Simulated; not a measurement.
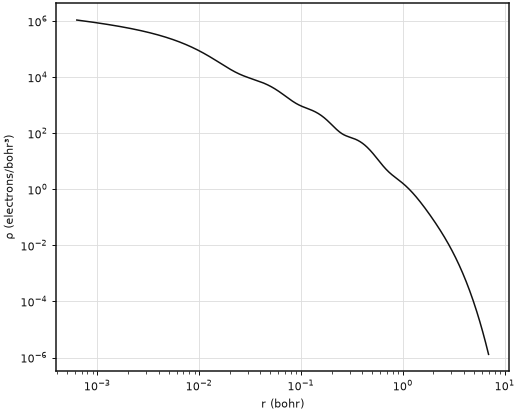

The mercury ion Hg⁺; electrons: [Xe] 4f14 5d10 6s1. Theory: scalar-relativistic Kohn-Sham, LDA (Slater exchange, Perdew-Wang correlation), spin-unpolarised, spherical densities, finite nucleus (computed with the in-house radial solver).

The plot shows the electron density ρ(r) on a logarithmic scale.

Question: Describe it and give its main numbers.

Answer: The density falls from 1.1×10⁶ electrons/bohr³ at the inner end (r = 0.00063 bohr) to 0.001 at r = 3.89 bohr, a common measure of the size of an atom or ion. The highest occupied orbital, 6s (⟨r⟩ = 2.49 bohr, −15.1 eV), is also the most diffuse and sets the fall-off far out: over the last part drawn ln ρ falls by 2.2 per bohr, against 2√(−2ε) = 2.1 for the pure exponential. The steps in the slope mark the shells; the radial density has its minima at 0.021, 0.092 and 0.26 bohr.

The run behind this took 0.19 s of wall time on one thread (processor not recorded).
